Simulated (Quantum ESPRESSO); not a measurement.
# Infrared lines of SnSe₂

SnSe₂, trigonal, space group P3̄m1 (No. 164), with a = 3.800 Å and c = 5.847 Å. The modes were computed with LDA in Quantum ESPRESSO (a plane-wave cutoff of 544 eV and 9 × 9 × 4 k-points), at the computed lattice constants. Each line is drawn with a width of 8 cm⁻¹, chosen for the plot; the lines are those of transverse modes, and the longitudinal ones of polar modes lie higher.

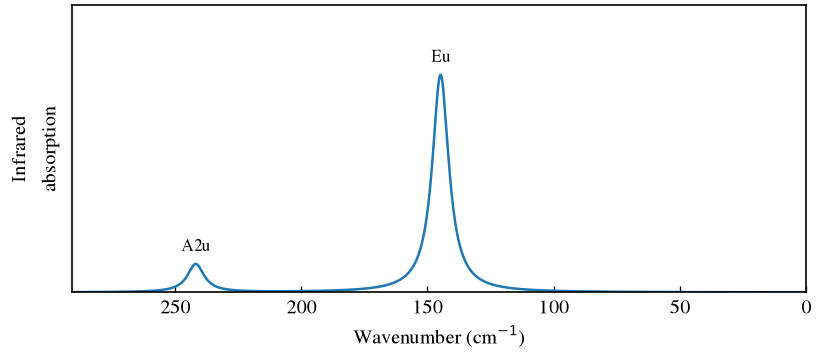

Of the 9 modes at the zone centre three are acoustic. The other 6 lie at four frequencies. In the infrared spectrum the Eu mode at 144.8 cm⁻¹ stands out.

| frequency (cm⁻¹) | modes | symmetry | infrared (strongest = 100) |
| --- | --- | --- | --- |
| 129.3 | 2 | Eg | 0 |
| 144.8 | 2 | Eu | 100 |
| 180.7 | 1 | A1g | 0 |
| 241.8 | 1 | A2u | 13 |

Wall times in the study that this comes from, which may hold more runs than are used here (LDA, SnSe2, 3 atoms, k-mesh 9×9×4, cutoff 40 Ry), on shared hosts:

| program | run | hardware | wall time |
| --- | --- | --- | --- |
| Quantum ESPRESSO's pw.x | SCF | 4 MPI ranks of Intel Xeon 6975P-C (Granite Rapids) | 11 s |
| Quantum ESPRESSO's ph.x | phonons by linear response | 4 MPI ranks of Intel Xeon 6975P-C (Granite Rapids) | 3.4 min |
| Quantum ESPRESSO's dynmat.x | zone-centre modes, IR and Raman | 1 thread of Intel Xeon 6975P-C (Granite Rapids) | 0.61 s |

Each time is that of one step. Some steps read the files of earlier runs, which need not all be listed here.

[This study's Quantum ESPRESSO runs used version 7.5.]
